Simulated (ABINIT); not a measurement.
# ScF₃: zero-point motion and the gap

ScF₃ in the cubic space group Pm3̄m, a = 3.970 Å. The shift comes from the electron–phonon self-energy, computed by ABINIT with LDA and summed on 18 × 18 × 18 phonon wavevectors, taken at the Kohn–Sham energies.

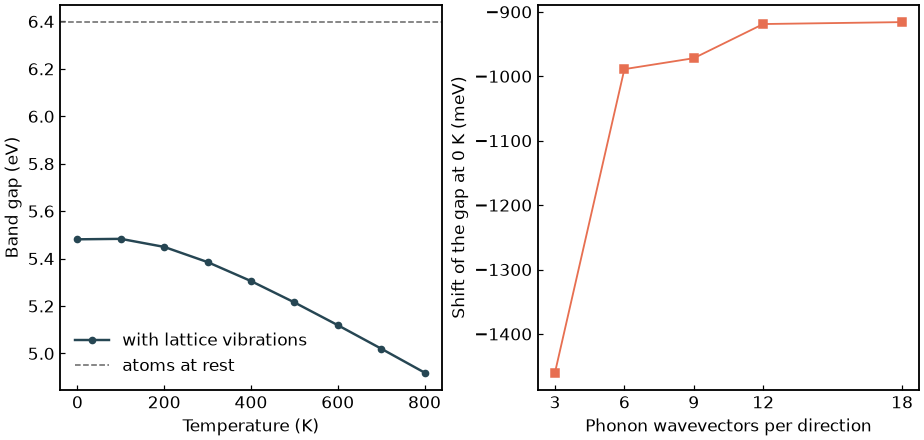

The atoms move even at 0 K, and that alone lowers the gap by 916 meV. At 300 K the shift is −1012 meV. The right panel follows the shift at 0 K from −1460 meV on the coarsest mesh of phonon wavevectors to −916 meV on the finest. Above about 500 K the curve is nearly straight, with a slope of −0.99 meV/K. At the band edges the quasiparticle weight is as low as 0.23, so this simple sum is rough here. Thermal expansion is left out, and the gap of the resting crystal, 6.40 eV, is that of LDA, which is too small as a rule.

Wall times in the study that this comes from, which may hold more runs than are used here (ABINIT, LDA, ScF3, 4 atoms, cutoff 42 Ha, q-mesh 3×3×3), all on 8 MPI ranks of Arm Neoverse V1, shared host:

| run | k-mesh | dense mesh | wall time |
| --- | --- | --- | --- |
| phonons and first-order potentials by linear response | 6×6×6 | – | 27 min |
| electron-phonon self-energy | 18×18×18 | 18×18×18 | 4.2 min |

Each time is that of one step. Some steps read the files of earlier runs, which need not all be listed here.
